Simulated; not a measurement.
# The band structure of NiO by spin

NiO (space group Fm3̄m, No. 225); a = 4.172 Å. A PBEsol+U calculation by the program (a plane-wave cutoff of 420 eV and 12 × 12 × 12 k-points). The cell of 2 atoms carries a moment of 2.00 μB. Zero is the Fermi level, the same for both spins.

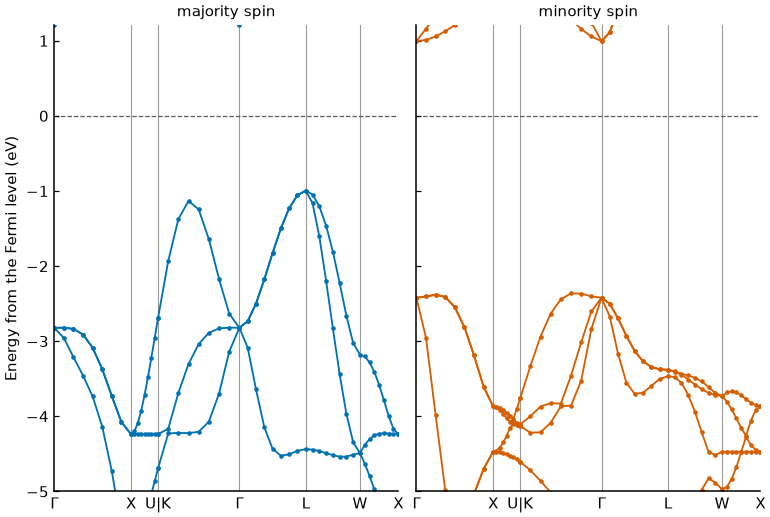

The majority spin has a gap of 2.20 eV at the Fermi level on these lines, from −0.99 to 1.21 eV. The minority spin has a gap of 3.36 eV at the Fermi level on these lines, from −2.36 to 0.99 eV. The bands are those of this one magnetic state; whether another order of the moments lies lower isn't tested here.

Run times and hardware (PBEsol+U, spin-polarised, NiO, 2 atoms, k-mesh 12×12×12, cutoff 420 eV), all on 4 threads of AMD EPYC 7R43 (Zen 3), shared host:

| run | dense mesh | wall time |
| --- | --- | --- |
| SCF | – | 3.3 s |
| SCF, dense-mesh levels and bands, from a saved state | 22×22×22 | 4.9 s |
